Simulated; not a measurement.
# Absorption coefficient of CdWO₄

CdWO₄, monoclinic, space group P2/c (No. 13), a = 5.040 Å, b = 5.870 Å, c = 5.084 Å and β = 91.5°. The run used LDA, from independent transitions between the bands, on a mesh of 4 × 4 × 4 k-points with the bands interpolated in between, with Gaussian lines of 0.17 eV full width. The curve follows from the dielectric function for the field along y.

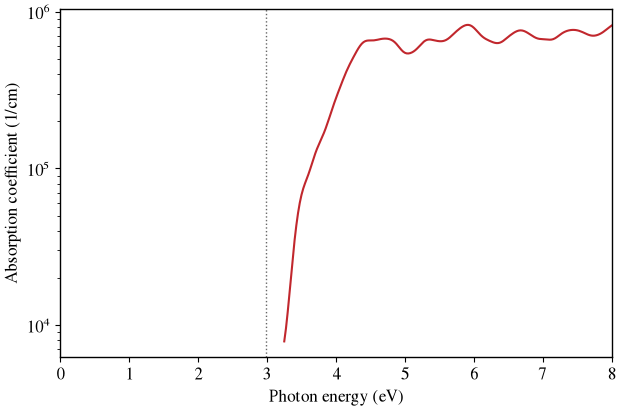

The dotted line marks the smallest vertical gap, 2.98 eV. The absorption curve is drawn from 3.2 eV on, since nearer the gap the width of the lines shapes it. At 4.0 eV the coefficient is 280000 per cm, so the intensity falls to 1/e within 35.6 nm.

The attraction between electron and hole is left out; it would move strength to lower energies. Local fields are left out too. The gap of LDA is as a rule too small: direct transitions that show just above it here may need more energy in the real crystal. Spin–orbit coupling, sizeable for W, isn't included.

Unless a measurement is named, the values are calculated.

Run time: 37 s on 4 threads of Intel Xeon 6975P-C (Granite Rapids), shared host (SCF, optical response and bands, LDA, CdWO4, 12 atoms, k-mesh 4×3×4, cutoff 420 eV, dense mesh 4×4×4).
